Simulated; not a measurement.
# Angle-resolved view of monolayer MgCr2S4, part 3 of 3

Aim: the bands that angle-resolved photoemission would see on monolayer MgCr2S4, and the vacuum level.

DFT, LDA, plane-wave PAW, default files, scalar-relativistic.

So far. Step 2 (The crystal that the slab is cut from): This run is spin-polarised, with a net moment of 6.00 μB a cell.

### 4. Layer-resolved bands, DOS and potential (continued)

Peaks of A(k,E) at the labelled points: for each region the eleven nearest the zero at most, each over 6 % of that point's highest, and the highest may be left out; weight and spread sum the levels within three half widths or 0.3 eV, so near peaks share levels. Peaks of the spectral function, the first 40 of 91 rows:

```csv
point,weight on,E (eV),A (1/eV),weight near the peak,rms spread of levels (eV)
K,total,-2.86,5.275,2,0
K,total,-2.3,5.066,2,0
K,total,-1.46,5.57,4,0.159
K,total,-1.16,5.718,4,0.159
K,total,-0.68,5.088,2,0
K,total,0.46,5.477,4,0.216
K,total,0.94,8.909,6,0.181
K,total,1.3,7.127,8,0.263
K,total,1.52,6.62,4,0.12
K,total,2.04,5.207,2,0
K,total,2.84,4.846,2,0
K,top,-2.86,2.301,0.896,0
K,top,-2.3,2.215,0.885,0
K,top,-1.46,2.411,1.756,0.159
K,top,-1.16,2.512,1.756,0.159
K,top,-0.68,2.208,0.873,0
K,top,0.46,2.215,1.649,0.216
K,top,0.94,3.725,2.487,0.18
K,top,1.3,2.892,3.303,0.263
K,top,1.52,2.698,1.618,0.12
K,top,2.04,2.227,0.871,0
K,top,2.84,1.961,0.843,0
K,middle,-3.66,1.115,0.546,0.094
K,middle,-2.88,0.168,0.043,0
K,middle,-2.3,0.162,0.057,0
K,middle,-1.16,0.219,0.091,0.075
K,middle,-0.68,0.181,0.066,0
K,middle,0.44,0.437,0.191,0.091
K,middle,1,0.45,0.259,0.156
K,middle,1.32,0.358,0.372,0.244
K,middle,1.52,0.382,0.21,0.118
K,middle,2.04,0.265,0.092,0
Γ,total,-3.6,8.972,5,0.156
Γ,total,-2.74,3.323,1,0
Γ,total,-1.9,12.09,10,0.181
Γ,total,-1.54,16.26,14,0.222
Γ,total,-0.64,5.254,2,0.006
Γ,total,0.52,9.098,4,0.003
Γ,total,1.14,5.206,2,0.002
Γ,total,1.96,7.438,4,0.071
```

The DOS has structure finer than the step of the table below, so its rows give means over 1 eV, whole bins alone (the curve runs from -16.9 to 2.98 eV). Peaks (eV: height): total -12.5: 9.25, -1.3: 7.91, 0.6: 7.81, 1.4: 11.0; S 3p -6.5: 3.51, -5.2: 4.77, -4.1: 4.56, -3.5: 5.53; Cr 3d -1.1: 5.78, 0.6: 5.63, 1.4: 7.56, 2.4: 2.89; S 3s -13.4: 3.97, -12.5: 7.93; Cr 4s -14.3: 0.352, -12.6: 0.300, -6.5: 0.160, -5.3: 0.192.

* holds the states left over by the projection beside any projected weight of its own, shared among the starred shells. The DOS by E, zero at the Fermi level; means over each step; 7 of 8 lines; values in states/eV/cell:

| E (eV) | total | S 3p | Cr 3d | S 3s | Cr 4s | Cr 4p* | Mg 3s |
| --- | --- | --- | --- | --- | --- | --- | --- |
| -16 | 1.2e-5 | 0 | 0 | 0 | 2.8e-6 | 0 | 2.5e-6 |
| -15 | 0.542 | 0.00999 | 0.00282 | 0.323 | 0.120 | 8.7e-4 | 0.0840 |
| -14 | 2.43 | 0.0559 | 0.0650 | 1.91 | 0.281 | 0.00589 | 0.0961 |
| -13 | 3.82 | 0.0615 | 0.245 | 3.28 | 0.165 | 0.0117 | 0.0382 |
| -12 | 1.22 | 0.0206 | 0.112 | 1.05 | 0.0266 | 0.00486 | 6.5e-4 |
| -11 | 0 | 0 | 0 | 0 | 0 | 0 | 0 |
| -10 | 0 | 0 | 0 | 0 | 0 | 0 | 0 |
| -9 | 0 | 0 | 0 | 0 | 0 | 0 | 0 |
| -8 | 0 | 7.8e-6 | 0 | 0 | 5.6e-7 | 0 | 1.3e-6 |
| -7 | 1.42 | 1.04 | 0.146 | 0.0411 | 0.0587 | 0.0104 | 0.126 |
| -6 | 2.69 | 2.05 | 0.283 | 0.0850 | 0.109 | 0.0275 | 0.126 |
| -5 | 4.78 | 3.65 | 0.784 | 0.121 | 0.108 | 0.0693 | 0.0269 |
| -4 | 6.21 | 4.24 | 1.72 | 0.0451 | 0.0579 | 0.0802 | 0.0225 |
| -3 | 5.90 | 4.11 | 1.52 | 0.0827 | 0.0448 | 0.0871 | 0.0204 |
| -2 | 3.10 | 2.09 | 0.883 | 0.0462 | 0.0119 | 0.0418 | 0.00969 |
| -1 | 5.37 | 1.39 | 3.79 | 0.0525 | 0.0481 | 0.0500 | 0.0133 |
| 0 | 1.30 | 0.351 | 0.832 | 0.0233 | 0.0145 | 0.0450 | 0.00882 |
| 1 | 7.69 | 1.63 | 5.37 | 0.193 | 0.0583 | 0.238 | 0.0908 |
| 2 | 3.58 | 0.852 | 2.27 | 0.0969 | 0.0351 | 0.166 | 0.0719 |

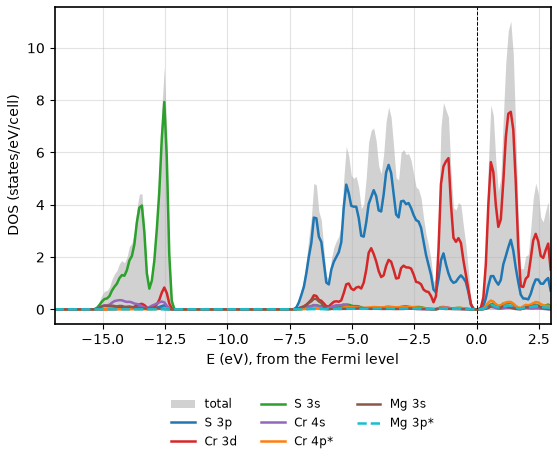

DOS, plotted against E.

This run's widths, added to any smearing of the DOS itself: Gaussian 0.2 eV, Lorentzian 0.1 eV plus 0.05 an eV of depth. Intensity against binding energy, zero at the Fermi level; values in % of the maximum within 13 eV:

| binding energy (eV) | 21.2 eV | 40.8 eV | 1486.7 eV | 2984.3 eV | 5414.7 eV |
| --- | --- | --- | --- | --- | --- |
| 0 | 4.84 | 4.04 | 1.95 | 0.969 | 0.621 |
| 2 | 49.4 | 22.3 | 19.2 | 9.41 | 5.54 |
| 4 | 90.1 | 39.7 | 34.6 | 16.6 | 9.56 |
| 6 | 35.2 | 9.05 | 17.0 | 10.1 | 7.24 |
| 8 | 2.63 | 1.02 | 2.32 | 1.80 | 1.59 |
| 10 | 0.721 | 0.910 | 3.45 | 3.31 | 3.26 |
| 12 | - | 8.72 | 37.9 | 37.8 | 37.8 |
| 14 | - | 9.73 | 56.5 | 57.1 | 57.4 |
| 16 | - | 0.943 | 5.05 | 5.07 | 5.09 |

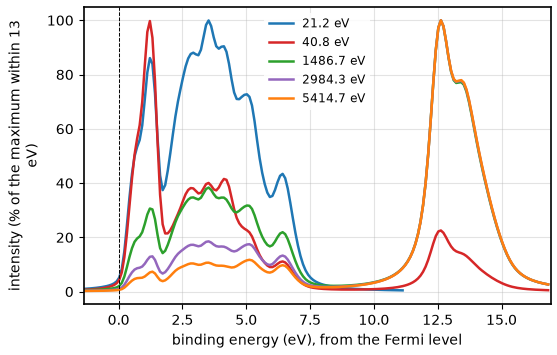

Intensity, plotted against binding energy.

Maxima picked by a test of local sharpness, so broad peaks and shoulders can be missing; peaks within 0.45 eV of a curve's cut are left out. Valence peaks, by row:

| photon energy (eV) | binding energy (eV) | height (% of the maximum within 13 eV) | main shell | its share (%) |
| --- | --- | --- | --- | --- |
| 21.2 | 6.4 | 43.49 | S 3p | 89.06 |
| 21.2 | 5 | 72.76 | S 3p | 85.96 |
| 21.2 | 4.1 | 90.59 | S 3p | 76.93 |
| 21.2 | 3.5 | 100 | S 3p | 80.43 |
| 21.2 | 2.9 | 88.08 | S 3p | 78.73 |
| 21.2 | 1.25 | 86.55 | Cr 3d | 65.22 |
| 40.8 | 12.6 | 22.62 | S 3s | 75.66 |
| 40.8 | 6.4 | 11.13 | Cr 3d | 64.99 |
| 40.8 | 4.15 | 41.69 | Cr 3d | 86.1 |
| 40.8 | 3.5 | 40.14 | Cr 3d | 82.73 |
| 40.8 | 2.85 | 38.24 | Cr 3d | 83.44 |
| 40.8 | 1.2 | 100 | Cr 3d | 97.29 |
| 1487 | 13.4 | 77.26 | S 3s | 97.15 |
| 1487 | 12.6 | 100 | S 3s | 97.47 |
| 1487 | 6.4 | 21.92 | S 3p | 65.99 |
| 1487 | 5.05 | 31.8 | S 3p | 72.72 |
| 1487 | 3.5 | 38.4 | S 3p | 76.44 |
| 1487 | 2.9 | 34.77 | S 3p | 72.41 |
| 1487 | 1.25 | 30.9 | Cr 3d | 55.08 |
| 2984 | 13.4 | 77.77 | S 3s | 97.63 |
| 2984 | 12.65 | 100 | S 3s | 98.16 |
| 2984 | 6.4 | 13.3 | S 3p | 50.63 |
| 2984 | 5.1 | 17.51 | S 3p | 61.19 |
| 2984 | 3.5 | 18.57 | S 3p | 73.33 |
| 2984 | 2.9 | 17.3 | S 3p | 67.44 |
| 2984 | 1.3 | 13.13 | S 3p | 39.72 |
| 5415 | 13.4 | 77.99 | S 3s | 97.64 |
| 5415 | 12.65 | 100 | S 3s | 98.26 |
| 5415 | 6.45 | 9.744 | S 3s | 41.79 |
| 5415 | 5.15 | 11.74 | S 3p | 45.36 |
| 5415 | 3.5 | 10.71 | S 3p | 63.8 |
| 5415 | 2.85 | 10.42 | S 3p | 55.93 |
| 5415 | 1.3 | 7.388 | S 3p | 35.43 |

The planar mean, electrostatic potential oscillates, so the rows of the table below give means over windows of 1.48 Å about each position, cut where the curve ends. Its maxima inside the range that stand out by 2 % of the span (Å: eV): 9.6: -5.45, 11.1: -3.67, 12.6: -3.67, 14.0: -5.45. Its minima: 8.3: -9.18, 10.4: -7.10, 11.8: -9.83, 13.3: -7.10, 15.4: -9.18.

From the Fermi level. Planar mean, electrostatic potential against z; means over each step:

```csv
z (Å),"planar mean, electrostatic potential (eV)"
0.74,5.74
2.22,5.74
3.70,5.73
5.18,5.71
6.66,3.01
8.14,-7.80
9.62,-6.84
11.10,-6.25
12.58,-6.22
14.06,-6.86
15.54,-7.73
17.02,3.15
18.50,5.71
19.98,5.73
21.46,5.74
22.94,5.74
```

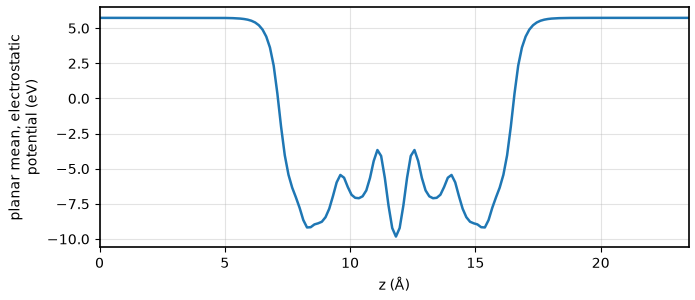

Planar mean, electrostatic potential against z.

The intensity has structure finer than the step of the table below, so its rows give means over 1 eV, whole bins alone (the curve runs from -16.9 to 1.38 eV). Peaks (eV: height): S K-beta -3.5: 99.9; S K-beta, E along x -3.6: 111; S K-beta, E along y -3.6: 111; S K-beta, E along z -2.5: 99.7; S L2,3 -12.6: 99.9.

Shapes are the site's partial DOS without matrix elements, which overweights lines from ligand s bands. The intensity by emission energy less the core level's binding energy, zero at the Fermi level; means over each step; values in % of the unpolarised maximum:

```csv
emission energy less the core level's binding energy (eV),S K-beta,"S K-beta, E along x","S K-beta, E along y","S K-beta, E along z","S L2,3",Cr L-alpha,"Mg L2,3"
-16,0.597,0.572,0.572,0.647,4.78,0.288,5.08
-15,0.965,0.887,0.887,1.12,18.1,0.618,25.8
-14,1.57,1.45,1.45,1.80,54.7,1.90,31.0
-13,1.91,1.65,1.65,2.42,84.3,4.34,15.7
-12,1.73,1.56,1.56,2.06,43.6,3.07,4.06
-11,1.69,1.67,1.67,1.72,7.37,0.847,1.51
-10,2.28,2.32,2.32,2.22,2.96,0.608,1.13
-9,3.70,3.80,3.80,3.50,1.66,0.713,1.40
-8,8.01,8.39,8.39,7.26,1.17,1.23,3.66
-7,28.7,29.9,29.9,26.4,2.17,4.70,46.2
-6,53.2,53.4,53.4,52.8,3.34,9.33,46.5
-5,78.9,80.4,80.4,76.0,4.05,21.5,12.8
-4,94.2,104,104,73.7,2.19,38.4,10.0
-3,91.6,93.0,93.0,88.7,3.01,37.3,8.59
-2,58.3,48.2,48.2,78.6,1.97,34.8,4.97
-1,34.5,28.2,28.2,47.0,1.90,77.6,5.41
0,12.6,9.32,9.32,19.3,0.419,14.4,0.530
```

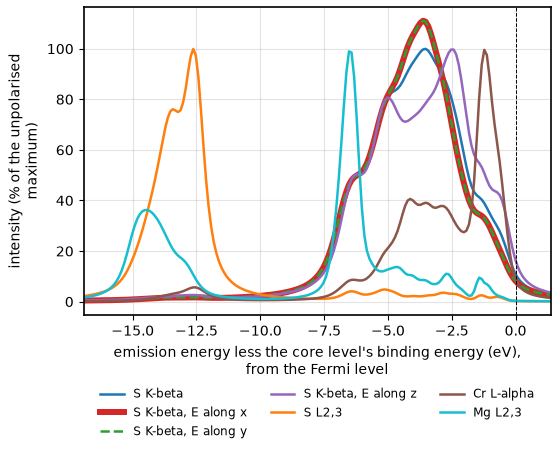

Intensity against emission energy less the core level's binding energy.

Window up to 3.0 eV. Shell moments, by row:

```
element  shell  occupied states an atom  centre of occupied part (eV)  rms width of occupied part (eV)  centre up to the window's top (eV)  rms width up to the window's top (eV)
      S     3s                    1.762                        -12.58                            2.418                              -11.86                                  3.905
      S     3p                    4.735                        -3.955                            1.789                              -3.169                                  2.561
     Cr     4s                   0.5174                        -9.897                            4.708                              -8.786                                  5.593
     Cr    4p*                   0.1984                        -4.055                            2.745                             -0.8667                                  3.369
     Cr     3d                    4.919                        -2.998                            2.636                             -0.8436                                  2.955
     Mg     3s                   0.5643                        -8.971                            4.338                              -6.312                                  5.931
     Mg    3p*                   0.1547                        -3.393                            1.665                             -0.2951                                  2.679
```

Recipe: projected DOS times atomic cross section and asymmetry factor (linear light, 10° from the polarisation), occupied states only, Fermi edge at 300 K, a Lorentzian width of 0.1 eV growing by 0.05 eV per eV of binding energy, and a resolution of 0.2 eV. Each atom is damped by exp[−depth/(λ cos θ)], θ = 0° from the normal, λ from the universal curve. Curves are cut 10 eV under the photon energy, above any shell that the free atom's threshold puts out of reach, or at the lower edge of the window: 11.2 eV at 21.2 eV, 16.9 eV at 40.8 eV, 16.9 eV at 1486.7 eV, 16.9 eV at 2984.3 eV and 16.9 eV at 5414.7 eV. A star in tables and legends marks shells that hold the states left over by the projection (1.2 % of the filled ones), a stand-in for orbitals that the files don't project on. Matrix elements of the solid and inelastic losses aren't modelled, nor non-dipole terms, which matter above 3 keV.

Share of each shell in the spectrum's area (%), by photon energy:

| shell | 21.2 eV | 40.8 eV | 1486.7 eV | 2984.3 eV | 5414.7 eV |
| --- | --- | --- | --- | --- | --- |
| S 3s | 0.0 | 14.3 | 59.0 | 75.7 | 84.6 |
| S 3p | 73.7 | 9.3 | 29.4 | 17.3 | 9.7 |
| Cr 4s | 0.1 | 0.4 | 1.8 | 2.7 | 3.5 |
| Cr 3d | 26.0 | 75.5 | 8.8 | 3.3 | 1.2 |

Regions along c: top from 14.2 to 20.2 Å, middle from 10.8 to 12.8 Å.

States with weight above 0.08 nearest the zero at K of the zone, within the window kept, -7.1 to 3.2 eV (levels that the program groups as degenerate share a row):

```
E (eV)  weight, total  weight, top  weight, middle  spin
 -1.48           1.00         0.43            0.00    up
 -1.47           1.00         0.43            0.00    up
 -1.15           2.00         0.89            0.09    up
 -0.67           2.00         0.87            0.07    up
  0.45           2.00         0.80            0.18    up
  0.86           1.00         0.42            0.01  down
  0.89           1.00         0.43            0.00  down
  0.99           2.00         0.84            0.16  down
  1.30           2.00         0.80            0.09    up
  1.54           2.00         0.82            0.12  down
```

States with weight above 0.08 nearest the zero at Γ of the zone, within the window kept, -7.1 to 3.2 eV (levels that the program groups as degenerate share a row):

```
E (eV)  weight, total  weight, top  weight, middle  spin
 -1.56           2.00         0.62            0.16    up
 -1.54           1.00         0.28            0.17  down
 -1.39           2.00         0.45            0.19  down
 -1.37           2.00         0.53            0.15    up
 -0.64           1.00         0.39            0.02    up
 -0.62           1.00         0.40            0.02    up
  0.52           2.00         0.85            0.01  down
  0.53           2.00         0.85            0.01  down
  1.14           1.00         0.30            0.08  down
  1.14           1.00         0.33            0.05  down
```

The largest force component on a free atom is 0.136 eV/Å. The relaxation held a dispersion term that this run leaves out, so the two needn't agree; the term doesn't enter the levels. At the Fermi level the DOS is 0.00 states/eV a cell, a small value.

### 5. Other settings

This step: DFT, LDA, plane-wave PAW, default files, scalar-relativistic; changed: scf.mixing.preconditioner = "none", accuracy = "low", scf.occupations.method = "tetrahedron_uncorrected".

Other settings are tried.

input.yaml

```yaml
crystal:
  lattice:
    - [3.5081081601, 0.0, 0.0]
    - [-1.7540540801, 3.0381107859, 0.0]
    - [0.0, 0.0, 23.6581088513]
  atoms:
    - { symbol: S, position: [0.6666666667, 0.3333333333, 0.6715035001] }
    - { symbol: Cr, position: [0.0, 0.0, 0.6243124252], spin: 3.0 }
    - { symbol: S, position: [0.3333333333, 0.6666666667, 0.563692184] }
    - { symbol: Mg, position: [0.0, 0.0, 0.5] }
    - { symbol: S, position: [0.6666666667, 0.3333333333, 0.436307816] }
    - { symbol: Cr, position: [0.0, 0.0, 0.3756875748], spin: 3.0 }
    - { symbol: S, position: [0.3333333333, 0.6666666667, 0.3284964999] }
magnetization:
  spin_polarized: true
kpoints:
  mp_grid: { grid: [12, 12, 1] }
scf:
  occupations: { method: tetrahedron_uncorrected }
  n_extra_bands: 8
  mixing: { preconditioner: none }
hamiltonian:
  xc: lda
  pseudopotentials: { kind: paw }
output:
  forces: true
  write_potential: true
  volumetric_format: []
  dos:
    projected: true
    de: 0.05
    e_range: [-30, 12]
    method: { smearing: { sigma: 0.12, scheme: gaussian } }
accuracy: low
```

Launch:

```
$ dft run input.yaml --threads 4 --pin off --max-ram 8192MiB --backend cpu --events-out ev --progress --plain --runs-dir out
```

Numbers of over 12 decimals in the logs are rounded to 6 here.

What it wrote:

```text
[...]
Crystal: 7 atoms, lattice volume = 252.149 Å³
Basis set: ecut = 420 eV, 4897 PW (Γ)
Bands: 39, of which v1, the nominal top of the filled ones, is band 31 counted from 1 (30 counted from 0)
Symmetry: 12 space group operations
[...]
k-points: 19 of 144
[...]
Starting moments: Σ|m| = 6 μB on 2 of 7 sites
[...]
SCF iter   1: F=—  HF=-12035.429330 eV  |F-HF|=—  |Δ(HF+E_count)|=         —  Δρ=6.69e-2 (↑6.69e-2 ↓2.74e-2)  dr2=2.52e1  dr2_m=1.51e0  M=5.850 μB ∫|m|=5.950 μB  β_m=0.30  ethr=3.10e-3  ⟨swp⟩=11.4  Hψ=7873  notcnv=0
[...]
SCF iter   7: F=—  HF=-12031.173080 eV  |F-HF|=—  |Δ(HF+E_count)|=   2.67e-3  Δρ=3.85e-4 (↑3.85e-4 ↓2.59e-4)  dr2=1.89e-3  dr2_m=8.12e-5  M=6.000 μB ∫|m|=6.425 μB  β_m=0.30  ethr=7.49e-5  ⟨swp⟩=2.1  Hψ=2010  notcnv=0  defer=42
[...]
spin-set hold released at iteration 7 (site moments contracting): the magnetisation degrees of freedom join the quasi-Newton model from the next iteration; the mixer history was flushed
SCF iter   8: F=—  HF=-12031.177624 eV  |F-HF|=—  |Δ(HF+E_count)|=   4.54e-3  Δρ=3.55e-4 (↑3.55e-4 ↓2.82e-4)  dr2=3.87e-3  dr2_m=2.18e-5  M=6.000 μB ∫|m|=6.429 μB  β_m=0.41  ethr=3.05e-6  ⟨swp⟩=3.3  Hψ=2623  notcnv=0  defer=42
[...]
SCF iter  17: F=-12031.181488 eV  HF=-12031.181488 eV  |F-HF|=1.26e-8  |Δ(HF+E_count)|=   1.98e-9  Δρ=8.27e-7 (↑8.27e-7 ↓5.36e-7)  dr2=1.29e-8  dr2_m=7.71e-11  M=6.000 μB ∫|m|=6.420 μB  ethr=1.49e-12  ⟨swp⟩=6.0  Hψ=9456  notcnv=0
SCF 1 converged in 17 iterations: F = -12031.181488 eV  dr2 = 1.29e-8
[...]
SCF converged after 17 iterations
an eigenvalue changed by more than its tolerance at an iteration that met the thresholds in force, so the SCF went on 2 times, its first undamped step at iteration 16: the last check found none over its tolerance
Magnetization: 6.0000 μB (34.0000 up, 28.0000 down)
Absolute magnetization: 6.4195 μB (∫|ρ↑−ρ↓|, with the PAW one-centre terms)
[...]
Per-site moments (μB) at R_I (Å): [(-0.042552, 0.954003), (2.565755, 0.954003), (0.030442, 1.023722), (0.00662585, 1.041334), (0.030442, 1.023722), (2.565755, 0.954003), (-0.042552, 0.954003)]
Free energy (F): -12031.181488 eV
[...]
Internal energy: -12031.181488 eV  (E = F + TS)
E sigma→0 (E₀):  -12031.181488 eV
Fermi energy:    0.996748 eV
[...]
--- Forces (eV/Å), atoms counted from 1 ---
  atom   1  S      0.00000000    -0.00000000     0.13633885
  atom   2  Cr     0.00000000    -0.00000000     0.06617282
  atom   3  S     -0.00000000    -0.00000000     0.05223171
  atom   4  Mg     0.00000000    -0.00000000     0.00000000
  atom   5  S      0.00000000     0.00000000    -0.05223171
  atom   6  Cr    -0.00000000     0.00000000    -0.06617282
  atom   7  S      0.00000000     0.00000000    -0.13633885
  max |Σ_I F_I| component: 3.01e-17 eV/Å
--- Band table (eV; the first three rows and the last of 38) ---
  k-point 0 ↑: bands = [... 27 lower, -0.4718, -0.2282, -0.2282, -0.0417, -0.0417, 0.6943, 0.7068, 3.2150, ... 4 higher]
  k-point 1 ↑: bands = [... 27 lower, -0.4726, -0.1368, -0.0055, 0.0000, 0.1439, 0.8518, 0.8862, 2.8590, ... 4 higher]
  k-point 2 ↑: bands = [... 27 lower, -0.5967, -0.1678, 0.2116, 0.2165, 0.3547, 0.9387, 0.9967, 2.3534, ... 4 higher]
  k-point 18 ↓: bands = [... 27 lower, -0.9670, 2.1945, 2.2241, 2.3201, 2.3201, 2.8751, 2.8751, 3.3765, ... 4 higher]
```

The job ended after 10 s (4 threads of Arm Neoverse V2, shared host; peak memory 0.73 GiB).

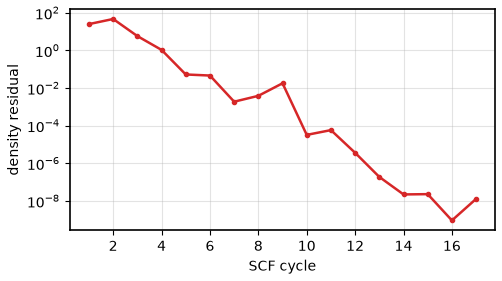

Residual by cycle in this run.

The run finished with changed settings (scf.mixing.preconditioner = "none", accuracy = "low", scf.occupations.width = null and scf.occupations.method = "tetrahedron_uncorrected"); it serves as a test.

Side by side:

```csv
quantity,this run,sound run,difference
free energy (eV),-12031.18,-12031.18,1.1e-8
energy at zero smearing (eV),-12031.18,-12031.18,8.8e-9
Fermi energy (eV),0.99675,1.3311,-0.334
magnetization (μB),6.0000,6.0000,9.9e-9
absolute magnetization (μB),6.4195,6.4195,7.7e-7
```

### 6. Results

| Property | Result |
| --- | --- |
| work function | 5.74 eV |

**Reading.** The Fermi level of monolayer MgCr2S4 lies 5.74 eV below the vacuum. The scalar-relativistic gap is 0.16 eV wider than in the crystal as given, the usual direction, since the bands that disperse along the stacking narrow in few sheets; relaxation of the sheet may add to it. At 21.2 eV the valence spectrum has its highest listed peaks within 10.8 eV at 1.2 eV (Cr 3d), 2.9 eV (S 3p), 3.5 eV (S 3p), 4.1 eV (S 3p) and 5.0 eV (S 3p). At 1486.7 eV the valence spectrum has its highest listed peaks within 13 eV at 1.2 eV (Cr 3d), 2.9 eV (S 3p), 3.5 eV (S 3p), 5.0 eV (S 3p) and 12.6 eV (S 3s). The shell named is the one with most of the intensity, cross sections included, not always the one with most states there. In the main run, from 1486.7 eV towards hard X-rays the S 3s share grows by 26 points, as its cross section falls more slowly with photon energy than those of the shells it gains on. The state is magnetic, reached from one typed start. The structure comes from a computed Materials Project entry, not from a measurement. The in-plane lattice is the parent's, not this functional's own, and band edges are sensitive to such strain. Where the gap is narrow, the read-outs count from the Fermi level, which lies inside the gap. The metal moments are parallel here, while many such compounds order antiferromagnetically, which changes gaps and band edges.

[Logs are printed without paths, hosts, clocks, repeated set-up lines and the standing remarks that a program may print on its own settings, such as how far it seeks lower states.]

[Hosts, paths, dates, database ids (printed as entryN), source tags and the programs' standing remarks are cut or masked in the printed files.]

[Maps of the electrostatic potential energy from the program leave out the sawtooth potential of an applied field or a dipole correction, so their vacuum need not be flat; work functions include it.]
